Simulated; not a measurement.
## Single-point calculation of MnCuO₂

- system: MnCuO₂ (4 atoms in the cell)
- method: DFT r2SCAN, scalar-relativistic, plane waves, PAW, spin-polarised

The structure derives from an entry of the Crystallography Open Database. Figures and captions count atoms from 1; the log counts them from 0 in places.

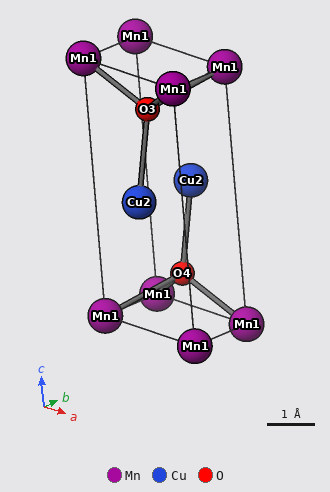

Figure 1. The input geometry (ball-and-stick view of the cell of the calculation, seen slightly off an axis; atoms are numbered from 1 in the order of the input).

## The input
```yaml
crystal:
  lattice:
    - [0.0, -2.884, 0.0]
    - [-2.765, 1.442, 0.0]
    - [1.4867050749, 0.0, -5.7075486875]
  atoms:
    - { symbol: Mn, position: [0.0, 0.0, 0.0], spin: 4.0 }
    - { symbol: Cu, position: [0.5, 0.0, 0.5], spin: 1.0 }
    - { symbol: O, position: [0.584, 0.168, 0.857] }
    - { symbol: O, position: [0.416, 0.832, 0.143] }
magnetization:
  spin_polarized: true
basis:
  ecutwfc: 500
  fft_grid_basis: typed
kpoints:
  mp_grid: { grid: [12, 12, 6] }
hamiltonian:
  xc: r2scan
  pseudopotentials: { kind: paw }
scf:
  occupations: { method: gaussian, width: 0.05 }
output:
  forces: true
  stress: true
  eigenvalues: true
  bader: true
  write_density: true
  volumetric_format: npy
  populations: true
  elf: true
```

Run on 2 threads of Arm Neoverse N1, 98 GiB of memory available, shared host.

Command:
```bash
dft run input.yaml --threads 2 --pin off --max-ram 4096MiB --backend cpu --events-out ev --progress --plain --runs-dir out
```

## Output
```
Engine: dft, aarch64-unknown-linux-gnu
Pseudopotentials: kind: paw
Pseudopotential: Mn, paw, valence charge 15, recommended cutoff 500 eV (meta_gga), Mn.paw
Pseudopotential: Cu, paw, valence charge 19, recommended cutoff 500 eV (meta_gga), Cu.paw
Pseudopotential: O, paw, valence charge 6, recommended cutoff 500 eV (meta_gga), O.paw
Functional definition: r2SCAN
  parameter k0 = 0.174
  parameter k1 = 0.065
  parameter a1 = 4.9479
  exchange = r2scan_x(k0 = k0, k1 = k1, a1 = a1)
  correlation = r2scan_c
Crystal: 4 atoms, lattice volume = 45.513 Å³
Basis set: ecut = 500 eV, 1155 PW (Γ), exchange–correlation on 96×96×180 points (64 copies of the dense FFT grid, shifted against one another)
Bands: 31, of which v1, the nominal top of the filled ones, is band 23 counted from 1 (22 counted from 0)
Symmetry: 4 space group operations
Space group: C2/m (ITA 12), of the structure as read, at distance tolerance 3.6e-5 Å
Magnetic group: BNS 12.58 (UNI 65), of the structure as read, at distance tolerance 3.6e-5 Å
k-points: 242 of 864
Non-local potential: Mn, projectors of the file, l = 0: 3, l = 1: 2, l = 2: 3, l = 3: 1
Non-local potential: Cu, projectors of the file, l = 0: 3, l = 1: 2, l = 2: 3, l = 3: 1
Non-local potential: O, projectors of the file, l = 0: 2, l = 1: 2, l = 2: 1
PAW form: soft (Blöchl's): semilocal exchange-correlation on the pseudo side does not see the compensation charge
PAW frozen core: Mn, regenerated for the run's functional (the file was generated under x = pbe(κ = 0.804, μ = 0.2195149727645171), c = pbe(β = 0.06672455060314922))
PAW frozen core: Cu, regenerated for the run's functional (the file was generated under x = pbe(κ = 0.804, μ = 0.2195149727645171), c = pbe(β = 0.06672455060314922))
PAW frozen core: O, regenerated for the run's functional (the file was generated under x = pbe(κ = 0.804, μ = 0.2195149727645171), c = pbe(β = 0.06672455060314922))
PAW one-centre angular grid: Mn, 590 points (default); XC on 160 Gauss nodes
PAW one-centre angular grid: Cu, 590 points (default); XC on 160 Gauss nodes
PAW one-centre angular grid: O, 302 points (default); XC on 160 Gauss nodes
Initial density: superposition of atomic densities (chi_scale 0.1, normalization cell, long waves kept (reshape's long-wave potential 0.39 eV rms))
Starting moments: Σ|m| = 5 μB on 2 of 4 sites
Initial wavefunctions: pseudopotential atomic-orbital guess
Functional: x = r2scan, c = r2scan; τ floored in thin density (d = 2e-4 eV/Å³)
SCF iter   1: F=—  HF=-11670.470097 eV  |F-HF|=—  |Δ(HF+E_count)|=         —  Δρ=5.98e-2 (↑5.98e-2 ↓3.99e-2)  dr2=1.68e0  dr2_τ=4.34e-2  dr2_m=4.36e-1  M=3.986 μB ∫|m|=4.283 μB  β_m=1.00  ethr=3.10e-3  ⟨swp⟩=5.4  Hψ=51927  notcnv=0
Mixer restart at iter 1: flushing history
preconditioner: auto → Kerker (q_TF=auto, 2.733 Å⁻¹)  [metal: Δε(μ)=0.021 eV  Ē_g=12.673 eV  σ=0.050 eV  W_gap=0.23  n_scr=16 (ndim 8)  ℏωp=30.1 eV  f_vac=0.001  D(μ)=0.64/eV (n_scr^D=2)]
spin=Collinear: Kerker preconditioning applied to the charge; magnetization (m = ρ↑ − ρ↓) channel mixes plain (no charge-response kernel on spin).
SCF iter   2: F=—  HF=-11670.951087 eV  |F-HF|=—  |Δ(HF+E_count)|=   4.81e-1  Δρ=2.72e-2 (↑2.72e-2 ↓2.64e-2)  dr2=6.48e-1  dr2_τ=1.60e-2  dr2_m=2.68e-2  M=3.984 μB ∫|m|=4.124 μB  β_m=1.00  ethr=3.10e-3  ⟨swp⟩=2.5  Hψ=32489  notcnv=0  defer=1138  κ⁻¹=1.0e0(r=1)
SCF iter   3: F=—  HF=-11671.287979 eV  |F-HF|=—  |Δ(HF+E_count)|=   3.37e-1  Δρ=1.92e-2 (↑1.71e-2 ↓1.92e-2)  dr2=3.54e-1  dr2_τ=6.61e-3  dr2_m=4.55e-3  M=3.984 μB ∫|m|=4.060 μB  β_m=1.00  ethr=1.41e-3  ⟨swp⟩=2.4  Hψ=22504  notcnv=0  defer=1137  κ⁻¹=6.1e-2(r=2)
SCF iter   4: F=—  HF=-11671.637253 eV  |F-HF|=—  |Δ(HF+E_count)|=   3.49e-1  Δρ=9.07e-3 (↑9.07e-3 ↓7.27e-3)  dr2=8.25e-2  dr2_τ=7.54e-4  dr2_m=2.27e-3  M=3.990 μB ∫|m|=4.031 μB  β_m=1.00  ethr=7.69e-4  ⟨swp⟩=3.0  Hψ=31257  notcnv=0  defer=1153  κ⁻¹=1.9e-2(r=3)
SCF iter   5: F=—  HF=-11671.663560 eV  |F-HF|=—  |Δ(HF+E_count)|=         —  Δρ=5.82e-3 (↑5.82e-3 ↓4.93e-3)  dr2=3.97e-2  dr2_τ=4.44e-4  dr2_m=4.17e-4  M=3.988 μB ∫|m|=4.025 μB  β_m=1.00  ethr=1.79e-4  ⟨swp⟩=2.5  Hψ=24151  notcnv=0  defer=1131
Mixer restart at iter 5: flushing history
SCF iter   6: F=—  HF=-11671.669023 eV  |F-HF|=—  |Δ(HF+E_count)|=   5.46e-3  Δρ=4.07e-3 (↑4.07e-3 ↓3.86e-3)  dr2=2.46e-2  dr2_τ=2.41e-4  dr2_m=3.33e-5  M=3.987 μB ∫|m|=4.024 μB  β_m=1.00  ethr=8.63e-5  ⟨swp⟩=2.0  Hψ=17951  notcnv=0  defer=1111  κ⁻¹=1.0e0(r=1)
SCF iter   7: F=—  HF=-11671.674263 eV  |F-HF|=—  |Δ(HF+E_count)|=   5.24e-3  Δρ=1.37e-3 (↑1.37e-3 ↓1.17e-3)  dr2=2.39e-3  dr2_τ=2.21e-5  dr2_m=1.37e-4  M=3.984 μB ∫|m|=4.020 μB  β_m=1.00  ethr=5.35e-5  ⟨swp⟩=2.4  Hψ=27314  notcnv=0  defer=1098  κ⁻¹=1.4e-2(r=2)
SCF iter   8: F=—  HF=-11671.675620 eV  |F-HF|=—  |Δ(HF+E_count)|=   1.36e-3  Δρ=1.22e-3 (↑1.22e-3 ↓1.09e-3)  dr2=1.70e-3  dr2_τ=1.10e-5  dr2_m=4.31e-6  M=3.983 μB ∫|m|=4.018 μB  β_m=1.00  ethr=5.19e-6  ⟨swp⟩=2.5  Hψ=25306  notcnv=0  defer=1086  κ⁻¹=1.1e-2(r=3)
SCF iter   9: F=—  HF=-11671.675860 eV  |F-HF|=—  |Δ(HF+E_count)|=   2.40e-4  Δρ=9.40e-4 (↑9.18e-4 ↓9.40e-4)  dr2=1.25e-3  dr2_τ=8.91e-6  dr2_m=7.37e-7  M=3.983 μB ∫|m|=4.018 μB  β_m=1.00  ethr=3.69e-6  ⟨swp⟩=1.0  Hψ=15156  notcnv=0  defer=1086  κ⁻¹=8.2e-4(r=4)
SCF iter  10: F=—  HF=-11671.676297 eV  |F-HF|=—  |Δ(HF+E_count)|=   4.37e-4  Δρ=3.46e-4 (↑3.46e-4 ↓3.02e-4)  dr2=3.37e-4  dr2_τ=7.94e-7  dr2_m=1.44e-6  M=3.983 μB ∫|m|=4.018 μB  β_m=1.00  ethr=2.71e-6  ⟨swp⟩=2.1  Hψ=19292  notcnv=0  defer=1087  κ⁻¹=6.4e-5(r=5)
SCF iter  11: F=—  HF=-11671.676279 eV  |F-HF|=—  |Δ(HF+E_count)|=   1.79e-5  Δρ=1.83e-4 (↑1.70e-4 ↓1.83e-4)  dr2=8.34e-5  dr2_τ=4.25e-7  dr2_m=2.21e-7  M=3.983 μB ∫|m|=4.019 μB  β_m=1.00  ethr=7.33e-7  ⟨swp⟩=1.0  Hψ=15068  notcnv=0  defer=1088  κ⁻¹=4.7e-5(r=6)
SCF iter  12: F=—  HF=-11671.676304 eV  |F-HF|=—  |Δ(HF+E_count)|=   2.46e-5  Δρ=2.09e-4 (↑2.09e-4 ↓1.95e-4)  dr2=4.58e-5  dr2_τ=3.08e-7  dr2_m=1.53e-7  M=3.983 μB ∫|m|=4.019 μB  β_m=1.00  ethr=1.81e-7  ⟨swp⟩=2.0  Hψ=18116  notcnv=0  defer=1088  κ⁻¹=4.6e-5(r=7)
SCF iter  13: F=—  HF=-11671.676313 eV  |F-HF|=—  |Δ(HF+E_count)|=   9.42e-6  Δρ=1.46e-4 (↑1.46e-4 ↓1.39e-4)  dr2=2.80e-5  dr2_τ=7.34e-8  dr2_m=5.50e-8  M=3.983 μB ∫|m|=4.019 μB  β_m=1.00  ethr=9.96e-8  ⟨swp⟩=2.3  Hψ=21114  notcnv=0  defer=1088  κ⁻¹=2.9e-5(r=8)
SCF iter  14: F=—  HF=-11671.676306 eV  |F-HF|=—  |Δ(HF+E_count)|=   7.34e-6  Δρ=6.66e-5 (↑6.46e-5 ↓6.66e-5)  dr2=7.81e-6  dr2_τ=2.50e-8  dr2_m=2.52e-9  M=3.983 μB ∫|m|=4.019 μB  β_m=1.00  ethr=6.10e-8  ⟨swp⟩=1.0  Hψ=15020  notcnv=0  defer=1088  κ⁻¹=8.3e-6(r=8)
SCF iter  15: F=—  HF=-11671.676306 eV  |F-HF|=—  |Δ(HF+E_count)|=   5.31e-7  Δρ=5.92e-5 (↑5.88e-5 ↓5.92e-5)  dr2=3.05e-6  dr2_τ=6.98e-9  dr2_m=1.47e-8  M=3.983 μB ∫|m|=4.019 μB  β_m=1.00  ethr=1.70e-8  ⟨swp⟩=2.0  Hψ=19203  notcnv=0  defer=1088  κ⁻¹=1.2e-5(r=8)
SCF iter  16: F=—  HF=-11671.676307 eV  |F-HF|=—  |Δ(HF+E_count)|=   8.65e-7  Δρ=2.66e-5 (↑2.66e-5 ↓2.58e-5)  dr2=7.08e-7  dr2_τ=4.39e-9  dr2_m=1.57e-9  M=3.983 μB ∫|m|=4.019 μB  β_m=1.00  ethr=6.62e-9  ⟨swp⟩=1.9  Hψ=20608  notcnv=0  defer=1088  κ⁻¹=1.6e-5(r=8)
SCF iter  17: F=—  HF=-11671.676307 eV  |F-HF|=—  |Δ(HF+E_count)|=   3.11e-8  Δρ=1.58e-5 (↑1.40e-5 ↓1.58e-5)  dr2=2.09e-7  dr2_τ=1.47e-9  dr2_m=3.18e-9  M=3.983 μB ∫|m|=4.019 μB  β_m=1.00  ethr=1.54e-9  ⟨swp⟩=2.1  Hψ=18213  notcnv=0  defer=1088  κ⁻¹=1.1e-5(r=8)
SCF iter  18: F=-11671.676307 eV  HF=-11671.676307 eV  |F-HF|=4.75e-9  |Δ(HF+E_count)|=   8.95e-8  Δρ=4.37e-6 (↑4.37e-6 ↓3.36e-6)  dr2=2.43e-8  dr2_τ=2.08e-10  dr2_m=4.98e-10  M=3.983 μB ∫|m|=4.019 μB  ethr=2.17e-10  ⟨swp⟩=9.1  Hψ=66224  notcnv=0
SCF 1 converged in 18 iterations: F = -11671.676307 eV  dr2 = 2.43e-8
  greatest PAW one-centre occupation: 1.003 electrons in one spin orbital (limit 2), on the Mn atom at site 0 (counted from 0), in its partial waves of l = 1
```

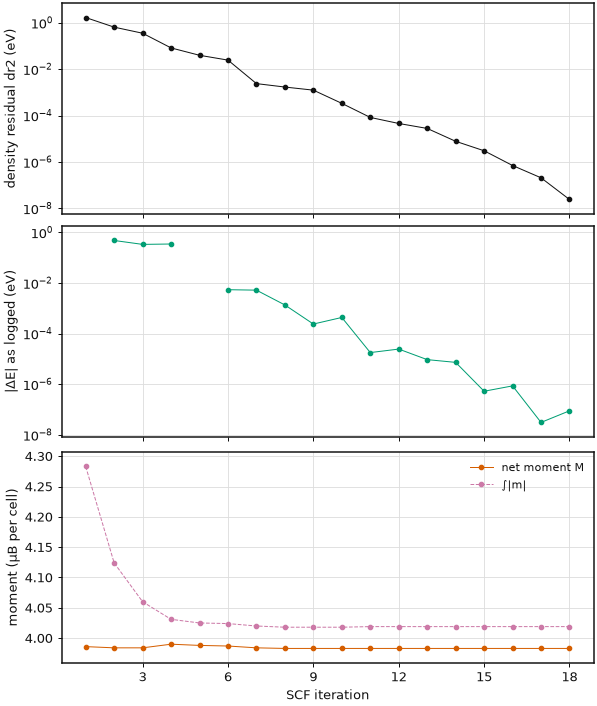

Figure 2. Convergence of the self-consistent field: density residual dr2, size of the energy change and magnetic moment against the SCF iteration. The residual falls at every step. The net moment stays at 4.0 μB per cell.

```
this state was not tested for a lower state beside it, because the mixer in use, unlike msr1, does not test its closes by its own steps (another_mixer; see scf.mixing.algorithm and scf.lower_state_search)
SCF converged after 18 iterations
Magnetization: 3.9832 μB (24.9916 up, 21.0084 down)
Absolute magnetization: 4.0249 μB (∫|ρ↑−ρ↓|, with the PAW one-centre terms)
Spin contamination: 0.0323 ħ² per cell (⟨S²⟩ above its minimum at these occupations)
Per-site moments (μB) at R_I (Å): [(3.0437672833472345, 0.7383638023643748), (0.026118180361016045, 0.8409518238388447), (0.08517361107682758, 0.7383638023643748), (0.08517361107682761, 0.7383638023643749)]
Free energy (F): -11671.676307 eV
Harris-Foulkes:  -11671.676307 eV  (|F-HF|=4.75e-9)
Internal energy: -11671.676058 eV  (E = F + TS)
E sigma→0 (E₀):  -11671.676183 eV
Entropy (-TS):   -0.000249 eV (-0.062 meV/atom)
Fermi energy:    11.782849 eV
--- Per-component energies (eV) ---
  E_band       = -799.026566
  E_kinetic    = 956.505126
  E_local      = -7716.384028  (includes V_loc(G=0)·N_el)
  E_nonlocal   = 746.519919
  E_hartree    = 3283.255586
  E_xc         = -338.089315
  E_vxc        = -493.453693  (∫ρ·V_xc dr)
  E_paw        = -3316.298812  (= ΣΔE_a)
  E_vpaw       = -891.523874  (= ΣTr[D̂ρ^β])
  E_aug_tail   = 0.002165  (compensation charges beyond the density's cutoff)
  E_vtau       = 32.798868  (kinetic-family band-sum trace: ∫τ·v_τ [+ j·A + Jᵃ·Aᵃ] dr)
  E_ewald      = -5286.538666
  E_core_change = -0.648033  (= ΣΔE_core)
  E_smearing   = -0.000249  (= −TS)
  E_closure    = -0.000000  (closes the sum)
  Σ components = -11671.676307   (vs F -11671.676307, Δ=0.00e0)
--- Forces (eV/Å), atoms counted from 1 ---
  atom   1  Mn     0.00000000     0.00000000     0.00000000
  atom   2  Cu     0.00000000     0.00000000     0.00000000
  atom   3  O     -2.84138406     0.00000000     6.28592410
  atom   4  O      2.84138406    -0.00000000    -6.28592410
  max |Σ_I F_I| component: 1.26e-29 eV/Å
--- Stress (GPa, compression-positive) ---
       19.043168      -0.000000     -15.384925
       -0.000000      30.952427      -0.000000
      -15.384790      -0.000000       6.588775
  P = ⅓ Tr σ = 18.8615 GPa (188.615 kbar)
--- Band table (eV; the first three rows and the last of 484) ---
  k-point 0 ↑: bands = ["-104.8992", "-74.1052", "-60.8243", "-60.7186", "-60.6835", "-41.6359", "-41.5604", "-41.5351", "-11.0838", "-8.4839", "2.2563", "3.3690", "3.8593", "6.8523", "7.0729", "7.5971", "7.9192", "7.9518", "8.4098", "8.5195", "8.8190", "8.8833", "8.9652", "9.1999", "11.8664", "12.1844", "14.9203", "17.5435", "20.2036", "22.7494", "26.2182"]
  k-point 1 ↑: bands = ["-104.8992", "-74.1052", "-60.8243", "-60.7186", "-60.6835", "-41.6359", "-41.5604", "-41.5351", "-11.0734", "-8.5056", "2.3728", "3.3750", "3.8856", "6.3834", "7.2356", "7.5267", "7.9287", "7.9562", "8.1883", "8.5200", "8.8176", "9.0442", "9.0577", "9.4403", "11.8552", "12.2920", "14.8962", "17.2681", "20.0721", "23.1711", "26.2219"]
  k-point 2 ↑: bands = ["-104.8992", "-74.1052", "-60.8243", "-60.7186", "-60.6835", "-41.6359", "-41.5604", "-41.5351", "-11.0521", "-8.5493", "2.6344", "3.3870", "3.9712", "5.6935", "7.3339", "7.4050", "7.8930", "7.9621", "7.9951", "8.5075", "8.8146", "9.1866", "9.3119", "9.7181", "11.8014", "12.6347", "14.8476", "16.6436", "19.9706", "23.8827", "26.2729"]
  k-point 241 ↓: bands = ["-104.8693", "-68.9391", "-60.7834", "-60.7153", "-60.6547", "-37.0004", "-36.7871", "-35.7729", "-9.2770", "-8.8955", "4.0230", "4.3968", "5.3390", "6.4814", "6.6257", "7.0467", "8.4660", "8.7180", "8.8697", "9.0361", "9.9788", "12.9226", "13.3646", "13.4541", "14.6233", "14.7782", "15.7426", "18.2525", "19.2038", "21.9490", "23.1821"]
--- Löwdin populations: 4 sites ---
  site symbol       q [e]    m [muB]
     0     Mn     13.6407     3.6185
     1     Cu     18.4786     0.0594
     2      O      6.8490     0.1342
     3      O      6.8490     0.1342
  spilling = 0.003974 (of n_electrons = 46.000000)
--- Bader charges: 4 sites ---
  site symbol  charge [e]  shift [e]    m [muB]
     0     Mn      1.8230     0.0109     3.5954
     1     Cu      0.5170     0.0022     0.0719
     2      O     -1.1700     0.0065     0.1579
     3      O     -1.1700     0.0065     0.1579
  estimated error of the sums over rays = 4.0e-4 e
```

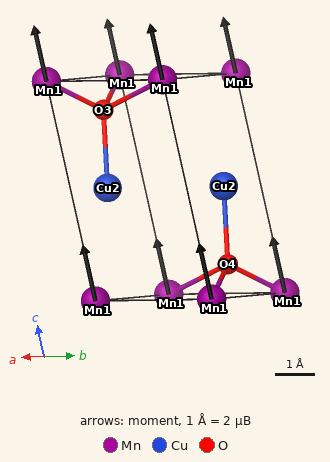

Figure 3. Magnetic moments of the sites as black arrows (ball-and-stick view of the cell of the calculation, seen at an oblique angle; atoms are numbered from 1 in the order of the input); small moments hardly show. The run is collinear, so the axis drawn is arbitrary. Site moments: Mn1 (3.04 μB); O3, O4 (0.09 μB). They are counted near the atoms and needn't add up to the moment of the cell.

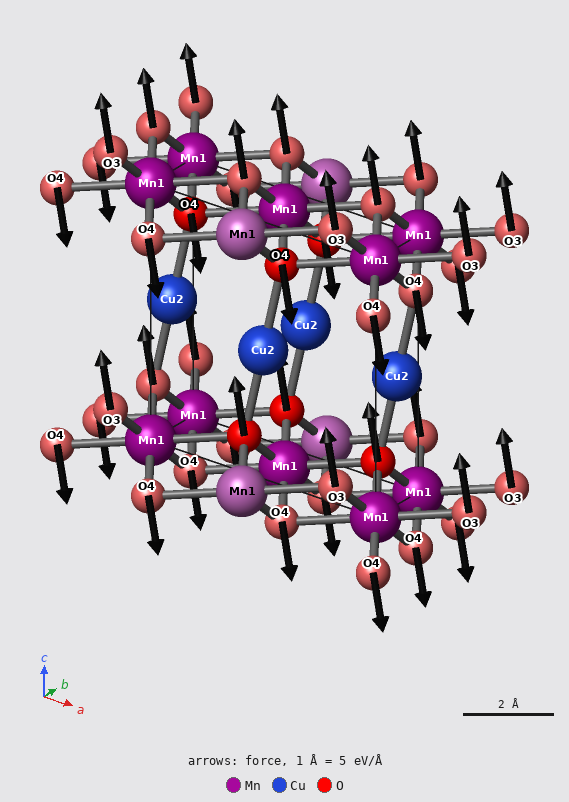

Figure 4. Forces on the atoms as black arrows (ball-and-stick view of the cell 2 times as large as that of the calculation, set on its symmetry axes, seen slightly off an axis; neighbours outside the cell are drawn fainter; atoms are numbered from 1 in the order of the input). The largest act on O3, O4 (6.90 eV/Å). The geometry is not a stationary point of this energy.

## Key numbers

```tsv
quantity	value
outcome	converged
space group (tolerance 0.01 Å)	C2/m (12)
electrons treated	46
free energy	−11671.6763 eV
Fermi energy	11.783 eV
gap on the k-point mesh	none (metallic)
net moment of the cell	3.98 μB
integrated absolute moment	4.02 μB
pressure	18.86 GPa
largest force (length of the vector)	6.898 eV/Å
wall time	2.7 min (CPU time 5.2 min)
peak memory	0.93 GiB
```

## Remarks

The program warns: the state was not tested for a lower one.
